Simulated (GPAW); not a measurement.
# The K absorption edge of P: what the core hole does

P (space group R3̄m, No. 166), with a = 3.451 Å and c = 9.389 Å. The nearest neighbours of the P atom in question are three P at 2.29 Å. The P K edge was computed with LDA in GPAW, from dipole transitions into the empty bands. Each line is drawn as a Gaussian of 0.9 eV full width that widens to 3.5 eV at 25 eV.

Both curves are for the same site and scaled to the same mean over the first 20 eV, so a change of the whole doesn't show. Each counts energy from its own Fermi level.

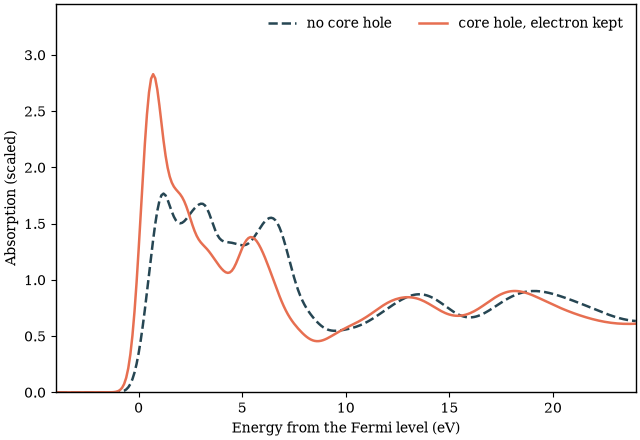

With the hole, the first 6 eV of the scaled curve hold 13 % more weight than without it. Point by point the curves differ by up to 57 % of the greatest height. A strong maximum moves from 1.2 to 0.7 eV and grows to 1.6 times its height. With holes 6.9 Å apart the shape may not be converged with the size of the cell. The run says nothing on whether this crystal structure is the stable one.

The underlying crystal structure is not the ambient form of P, or its cell was measured under non-ambient conditions.

Measured cost of the runs behind these results (GPAW, LDA, P, cutoff 430 eV), all on 4 MPI ranks of Arm Neoverse N1, shared host:

| run | atoms | k-mesh | spectrum's k-mesh | empty bands | core hole | wall time |
| --- | --- | --- | --- | --- | --- | --- |
| SCF | 2 | 9×9×9 | – | – | – | 13 s |
| core-level spectrum | 2 | 12×12×12 | 9×9×9 | 23 | – | 95 s |
| core-level spectrum | 16 | 4×4×4 | 5×5×5 | 156 | XCH | 21 min |
